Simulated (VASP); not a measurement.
**MoS2: phonons from a supercell**

Aim: the phonon dispersion and thermal properties of MoS2. The start is a cell from a database of measured crystal structures.

Program: VASP 6.6.1. Level of theory: LDA, no spin polarisation; plane waves and PAW (Mo, S). Results are calculated unless marked as measured.

The database entry behind the starting cell differs from later determinations by our own check (about 0.3 % long), so it need not match the best structure at ambient conditions.

## 1. Starting point

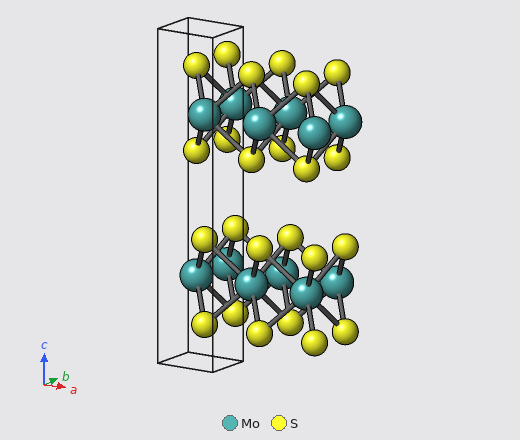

Start, viewed slightly off an axis; molybdenum teal, sulfur yellow. 3×2×1 cells are drawn.

Coordinates:

```xyz
6
Lattice="3.1690 0.0000 0.0000 -1.5845 2.7444 0.0000 0.0000 0.0000 12.3240" Properties=species:S:1:pos:R:3 pbc="T T T"
Mo    1.5845    0.9148    9.2430
Mo    0.0000    1.8296    3.0810
S     1.5845    0.9148    4.6461
S     0.0000    1.8296   10.8081
S     1.5845    0.9148    1.5159
S     0.0000    1.8296    7.6779
```

## 2. Relax the host

Cell and atoms are relaxed first, so that later runs start from this functional's own cell.

File INCAR:

```
SYSTEM = MoS2
PREC = Accurate
ENCUT = 350
EDIFF = 1E-06
NELM = 120
ISMEAR = 0
SIGMA = 0.05
LREAL = .FALSE.
ALGO = Normal
GGA = CA
NBANDS = 24
LASPH = .TRUE.
LORBIT = 11
LWAVE = .FALSE.
LCHARG = .FALSE.
KPAR = 4
IBRION = 2
NSW = 40
ISIF = 3
EDIFFG = -0.02
POTIM = 0.4
```

File POSCAR:

```
MoS2
1.0
    3.1690000000      0.0000000000      0.0000000000
   -1.5845000000      2.7444345046      0.0000000000
    0.0000000000      0.0000000000     12.3240000000
Mo S
2 4
Direct
    0.6666666667      0.3333333333      0.7500000000
    0.3333333333      0.6666666667      0.2500000000
    0.6666666667      0.3333333333      0.3770000000
    0.3333333333      0.6666666667      0.8770000000
    0.6666666667      0.3333333333      0.1230000000
    0.3333333333      0.6666666667      0.6230000000
```

File KPOINTS:

```
Automatic mesh
0
Gamma
7 7 2
0 0 0
```

PAW data sets: Mo and S (LDA family, release 64).

On the command line:

```
mpirun -np 4 vasp_std
```

Log:

```text
[banner, memory and clock lines left out]
running    4 mpi-ranks, on    1 nodes
 distrk:  each k-point on    1 cores,    4 groups
 distr:  one band on    1 cores,    1 groups

 POSCAR found type information on POSCAR MoS
 POSCAR found :  2 types and       6 ions
 LDA part: xc-table for (Slater(with rela. corr.)+CA(PZ))
 , standard interpolation
 POSCAR, INCAR and KPOINTS ok, starting setup
 FFT: planning ... GRIDC
 FFT: planning ... GRID_SOFT
 FFT: planning ... GRID
 WAVECAR not read
 entering main loop
       N       E                     dE             d eps       ncg     rms          rms(c)
DAV:   1     0.137371079593E+03    0.13737E+03   -0.12982E+04   768   0.965E+02
DAV:   2    -0.413627516690E+02   -0.17873E+03   -0.17129E+03  1072   0.217E+02
DAV:   3    -0.517601638074E+02   -0.10397E+02   -0.10327E+02  1024   0.546E+01
DAV:   4    -0.519625647504E+02   -0.20240E+00   -0.20207E+00  1008   0.817E+00
DAV:   5    -0.519673710738E+02   -0.48063E-02   -0.48047E-02  1024   0.114E+00    0.356E+01
DAV:   6    -0.497359893057E+02    0.22314E+01   -0.16511E+01   928   0.200E+01    0.131E+01
DAV:   7    -0.493619302423E+02    0.37406E+00   -0.89483E+00   936   0.169E+01    0.961E+00
DAV:   8    -0.489123746977E+02    0.44956E+00   -0.13409E+00   984   0.670E+00    0.239E+00
DAV:   9    -0.489137933066E+02   -0.14186E-02   -0.16537E-01  1088   0.212E+00    0.675E-01
DAV:  10    -0.489091910494E+02    0.46023E-02   -0.27730E-02  1032   0.936E-01    0.271E-01
DAV:  11    -0.489089933115E+02    0.19774E-03   -0.29473E-03  1064   0.332E-01    0.797E-02
DAV:  12    -0.489089527323E+02    0.40579E-04   -0.37103E-04   992   0.123E-01    0.400E-02
DAV:  13    -0.489089518735E+02    0.85884E-06   -0.22601E-05  1008   0.324E-02    0.245E-02
DAV:  14    -0.489089525978E+02   -0.72434E-06   -0.42055E-06   976   0.101E-02
   1 F= -.48908953E+02 E0= -.48908953E+02  d E =-.489090E+02
 curvature:   0.00 expect dE= 0.000E+00 dE for cont linesearch  0.000E+00
 trial: gam= 0.00000 g(F)=  0.285E-01 g(S)=  0.267E+00 ort = 0.000E+00 (trialstep = 0.100E+01)
 search vector abs. value=  0.296E+00
 bond charge predicted
       N       E                     dE             d eps       ncg     rms          rms(c)
DAV:   1    -0.492695078815E+02   -0.36056E+00   -0.14910E+01   784   0.223E+01    0.974E+00
DAV:   2    -0.489366395203E+02    0.33287E+00   -0.70127E-01   776   0.445E+00    0.491E+00
DAV:   3    -0.488308368795E+02    0.10580E+00   -0.29252E-01   784   0.266E+00    0.928E-01
DAV:   4    -0.488289180515E+02    0.19188E-02   -0.15761E-02  1024   0.832E-01    0.900E-01
DAV:   5    -0.488275362909E+02    0.13818E-02   -0.48948E-03   952   0.429E-01    0.285E-01
DAV:   6    -0.488274236404E+02    0.11265E-03   -0.59076E-04   992   0.128E-01    0.599E-02
DAV:   7    -0.488274073018E+02    0.16339E-04   -0.11640E-04   888   0.553E-02    0.285E-02
DAV:   8    -0.488274066329E+02    0.66897E-06   -0.11874E-05   952   0.204E-02    0.234E-02
DAV:   9    -0.488274054739E+02    0.11589E-05   -0.37162E-06   768   0.934E-03    0.110E-02
DAV:  10    -0.488274053218E+02    0.15209E-06   -0.56067E-07   496   0.391E-03
   2 F= -.48827405E+02 E0= -.48827405E+02  d E =0.815473E-01
[... from here on, the cycles between the ionic steps are left out ...]
   3 F= -.48970311E+02 E0= -.48970311E+02  d E =-.613581E-01
   4 F= -.48970315E+02 E0= -.48970315E+02  d E =-.613625E-01
   5 F= -.48976500E+02 E0= -.48976500E+02  d E =-.618535E-02
   6 F= -.48976690E+02 E0= -.48976690E+02  d E =-.637504E-02
   7 F= -.48977334E+02 E0= -.48977334E+02  d E =-.644019E-03
   8 F= -.48978604E+02 E0= -.48978604E+02  d E =-.191400E-02
   9 F= -.48978208E+02 E0= -.48978208E+02  d E =-.151784E-02
  10 F= -.48978929E+02 E0= -.48978929E+02  d E =-.223929E-02
  11 F= -.48979091E+02 E0= -.48979091E+02  d E =-.161578E-03
  12 F= -.48979543E+02 E0= -.48979543E+02  d E =-.613757E-03
  13 F= -.48980296E+02 E0= -.48980296E+02  d E =-.136704E-02
  14 F= -.48981175E+02 E0= -.48981175E+02  d E =-.224582E-02
  15 F= -.48980176E+02 E0= -.48980176E+02  d E =-.124646E-02
 curvature:  16.72 expect dE= 0.460E-01 dE for cont linesearch  0.518E-02
 ZBRENT: bracketing found
 ZBRENT: interpolating
 opt :   0.7715  next Energy=   -48.981304 (dE=-0.237E-02)
 bond charge predicted
       N       E                     dE             d eps       ncg     rms          rms(c)
DAV:   1    -0.489880860196E+02   -0.79091E-02   -0.72236E-01   768   0.409E+00    0.812E-01
DAV:   2    -0.489834120857E+02    0.46739E-02   -0.42382E-02   768   0.131E+00    0.477E-01
DAV:   3    -0.489820800383E+02    0.13320E-02   -0.18493E-03  1032   0.295E-01    0.256E-01
DAV:   4    -0.489812910721E+02    0.78897E-03   -0.34209E-03   792   0.265E-01    0.107E-01
DAV:   5    -0.489812859305E+02    0.51415E-05   -0.25020E-04   816   0.970E-02    0.375E-02
DAV:   6    -0.489812792010E+02    0.67295E-05   -0.40261E-05  1032   0.342E-02    0.158E-02
DAV:   7    -0.489812785650E+02    0.63602E-06   -0.46136E-06   864   0.126E-02
  16 F= -.48981279E+02 E0= -.48981279E+02  d E =-.234912E-02
 curvature:  -0.42 expect dE=-0.109E-03 dE for cont linesearch -0.371E-06
 trial: gam= 0.03405 g(F)=  0.365E-04 g(S)=  0.225E-03 ort =-0.222E-03 (trialstep = 0.176E+00)
 search vector abs. value=  0.310E-03
 reached required accuracy - stopping structural energy minimisation
```

Elapsed: 32 s, on 4 MPI ranks of Intel Xeon 6975P-C (Granite Rapids), shared host; peak memory 0.71 GiB; 1.8 min of CPU time.

The logs omit lines about the potential files and the build; timing stands in the text.

Parts of OUTCAR (step 2):

```text
ion  position               nearest neighbor table
   1  0.667  0.333  0.750-   4 2.41   6 2.41   4 2.41   6 2.41   4 2.41   6 2.41
   2  0.333  0.667  0.250-   3 2.41   5 2.41   3 2.41   5 2.41   3 2.41   5 2.41
   3  0.667  0.333  0.377-   2 2.41   2 2.41   2 2.41
   4  0.333  0.667  0.877-   1 2.41   1 2.41   1 2.41
   5  0.667  0.333  0.123-   2 2.41   2 2.41   2 2.41
   6  0.333  0.667  0.623-   1 2.41   1 2.41   1 2.41

  LATTYP: Found a hexagonal cell.
 ALAT       =     3.1690000000
 C/A-ratio  =     3.8889239508

 Subroutine GETGRP returns: Found 24 space group operations
 (whereof 12 operations were pure point group operations)

The static configuration has the point symmetry D_3d.
 The point group associated with its full space group is D_6h.

 Found     16 irreducible k-points:

   k-points           NKPTS =     16   k-points in BZ     NKDIM =     16   number of bands    NBANDS=     24

   dimension x,y,z NGX =    20 NGY =   20 NGZ =   80
   dimension x,y,z NGXF=    40 NGYF=   40 NGZF=  160

   ENCUT  =  350.0 eV  25.72 Ry    5.07 a.u.   4.83  4.83 18.80*2*pi/ulx,y,z

   NELECT =      36.0000    total number of electrons

 k-points in reciprocal lattice and weights: Automatic mesh
   0.00000000  0.00000000  0.00000000       0.010
   0.14285714  0.00000000  0.00000000       0.061
   0.28571429  0.00000000  0.00000000       0.061
   0.42857143 -0.00000000  0.00000000       0.061
   0.14285714  0.14285714  0.00000000       0.061
   0.28571429  0.14285714  0.00000000       0.122
   0.42857143  0.14285714  0.00000000       0.061
   0.28571429  0.28571429  0.00000000       0.061
   0.00000000  0.00000000  0.50000000       0.010
[...]
0.42857143  0.14285714  0.50000000       0.061
   0.28571429  0.28571429  0.50000000       0.061

 average (electrostatic) potential at core
       1 -37.8564       2 -37.8564       3 -86.1111       4 -86.1111       5 -86.1111
       6 -86.1111

 E-fermi :   6.5701

 k-point     1 :       0.0000    0.0000    0.0000
  band No.  band energies     occupation
    ...
     14       4.1383      2.00000
     15       4.1383      2.00000
     16       4.9199      2.00000
     17       5.2531      2.00000
     18       6.3255      2.00000
     19       8.4889      0.00000
     20       8.4889      0.00000
     21       8.5270      0.00000
     22       8.5270      0.00000
     23       8.6452      0.00000
    ...

 k-point     2 :       0.1429    0.0000    0.0000
  band No.  band energies     occupation
    ...
     14       3.6863      2.00000
     15       4.2184      2.00000
     16       4.9497      2.00000
     17       5.3135      2.00000
     18       5.6769      2.00000
     19       7.9910      0.00000
     20       8.2232      0.00000
     21       8.2867      0.00000
     22       8.4512      0.00000
     23       8.4574      0.00000
    ...

 k-point     3 :       0.2857    0.0000    0.0000
  band No.  band energies     occupation
    ...
     14       3.9862      2.00000
     15       4.0958      2.00000
     16       4.4503      2.00000
     17       4.4896      2.00000
     18       4.6908      2.00000
     19       7.4783      0.00000
     20       7.8420      0.00000
     21       8.0997      0.00000
     22       8.4300      0.00000
     23       8.5537      0.00000
    ...

  Total       -0.1118315     -0.1118315      0.0999576      0.0000000      0.0000000      0.0000000
  in kB       -1.7582154     -1.7582154      1.5715346      0.0000000      0.0000000      0.0000000
  external PRESSURE =      -0.6482988 kB  Pullay stress =       0.0000000 kB

  energy-cutoff  :      350.00
  volume of cell :      101.91
      direct lattice vectors                 reciprocal lattice vectors
     3.125292228  0.000000000  0.000000000     0.319970079  0.184734811  0.000000000
    -1.562646114  2.706582464 -0.000000000     0.000000000  0.369469622  0.000000000
    -0.000000000  0.000000000 12.047328963    -0.000000000 -0.000000000  0.083005951

 POSITION                                       TOTAL-FORCE (eV/Angst)
 -----------------------------------------------------------------------------------
      1.56265      0.90219      9.03550        -0.000000     -0.000000      0.000000
     -0.00000      1.80439      3.01183        -0.000000     -0.000000      0.000000
      1.56265      0.90219      4.56792         0.000000     -0.000000      0.015372
     -0.00000      1.80439     10.59158        -0.000000      0.000000      0.015372
      1.56265      0.90219      1.45574         0.000000     -0.000000     -0.015372
     -0.00000      1.80439      7.47941        -0.000000      0.000000     -0.015372
 -----------------------------------------------------------------------------------
    total drift:                               -0.000000      0.000000     -0.000000

  FREE ENERGIE OF THE ION-ELECTRON SYSTEM (eV)
  ---------------------------------------------------
  free  energy   TOTEN  =       -48.9812785650 eV

  energy  without entropy=      -48.9812785650  energy(sigma->0) =      -48.98127856

 reached required accuracy - stopping structural energy minimisation

 total charge
# of ion       s       p       d       tot
------------------------------------------
    1        0.436   0.641   4.494   5.572
    2        0.436   0.641   4.494   5.572
    3        1.364   2.333   0.000   3.698
    4        1.364   2.333   0.000   3.698
    5        1.364   2.333   0.000   3.698
    6        1.364   2.333   0.000   3.698
--------------------------------------------------
tot          6.330  10.616   8.988  25.933

[... 3 further parts left out ...]
```

This run has no spin polarisation, although Mo can carry a moment. The gap is read on the k-mesh alone, so it is an upper bound where the band edges lie off the mesh. The data set Mo keeps the semicore shell frozen, which is cheaper and a little less accurate. The run keeps the 24 symmetry operations of its start, so it cannot find a distortion of lower symmetry.

Relaxation path:

| step | energy less that of the first step (eV) | largest force (eV/Å) | pressure (GPa) | volume (Å³) |
| --- | --- | --- | --- | --- |
| 1 | 0.0000 | 0.4295 | -5.55 | 107.18 |
| 2 | 0.0815 | 1.2323 | 9.17 | 99.68 |
| 3 | -0.0614 | 0.1816 | -0.30 | 104.11 |
| 4 | -0.0614 | 0.1948 | -0.18 | 104.05 |
| 5 | -0.0675 | 0.0757 | -0.05 | 103.53 |
| 6 | -0.0677 | 0.0514 | -0.02 | 103.42 |
| 7 | -0.0684 | 0.0339 | -0.15 | 103.36 |
| 8 | -0.0697 | 0.0179 | -0.53 | 103.20 |
| 9 | -0.0693 | 0.1208 | -1.26 | 102.86 |
| 10 | -0.0700 | 0.0565 | -0.81 | 103.07 |
| 11 | -0.0701 | 0.0542 | -0.79 | 103.03 |
| 12 | -0.0706 | 0.0467 | -0.72 | 102.90 |
| 13 | -0.0713 | 0.0318 | -0.56 | 102.66 |
| 14 | -0.0722 | 0.0014 | -0.25 | 102.17 |
| 15 | -0.0712 | 0.0577 | 0.40 | 101.19 |
| 16 | -0.0723 | 0.0154 | -0.06 | 101.91 |

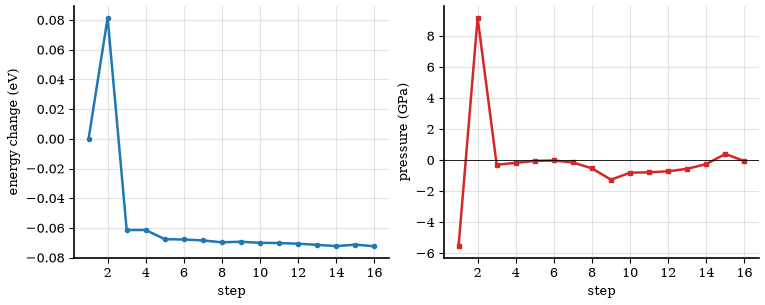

Energy and pressure along the relaxation.

| conventional cell, symmetrised | before | after | change |
| --- | --- | --- | --- |
| a (Å) | 3.169 | 3.125 | -1.4 % |
| b (Å) | 3.169 | 3.125 | -1.4 % |
| c (Å) | 12.324 | 12.047 | -2.2 % |
| volume (Å³/atom) | 17.86 | 16.98 | -4.9 % |

The atoms that moved most (Å, as changes of fractional coordinates times the final cell):

| atom | dx | dy | dz | length |
| --- | --- | --- | --- | --- |
| S4 | 0.000 | 0.000 | 0.026 | 0.026 |
| S3 | 0.000 | 0.000 | 0.026 | 0.026 |
| S6 | 0.000 | 0.000 | -0.026 | 0.026 |
| S5 | 0.000 | 0.000 | -0.026 | 0.026 |

Final coordinates:

```xyz
6
Lattice="3.1253 0.0000 0.0000 -1.5626 2.7066 0.0000 0.0000 0.0000 12.0473" Properties=species:S:1:pos:R:3 pbc="T T T"
Mo    1.5626    0.9022    9.0355
Mo    0.0000    1.8044    3.0118
S     1.5626    0.9022    4.5679
S     0.0000    1.8044   10.5916
S     1.5626    0.9022    1.4557
S     0.0000    1.8044    7.4794
```

Numbers from this step:

```yaml
electronic_steps: 118
electrons: 36
free_energy_toten: -48.98 eV
fermi_energy: 6.570 eV
pressure: -0.06483 GPa
metallic: no
gap_on_the_k_mesh: 0.8740 eV
least_direct_gap_on_the_k_mesh: 2.113 eV
```

The run ended after 16 ionic steps, 0.072 eV below its first step, once forces and stress met EDIFFG = -0.02.

(Part 1 of 4 ends here.)

[Lines on the potential files, build, host, timing and source positions are cut from VASP's logs without a mark.]

[Logs are printed without paths, hosts, clocks, repeated set-up lines and the standing remarks that a program may print on its own settings, such as how far it seeks lower states.]

[Hosts, paths, dates, database ids (printed as entryN), source tags and the programs' standing remarks are cut or masked in the printed files.]

[Runs that stopped without an error message from VASP are left out.]
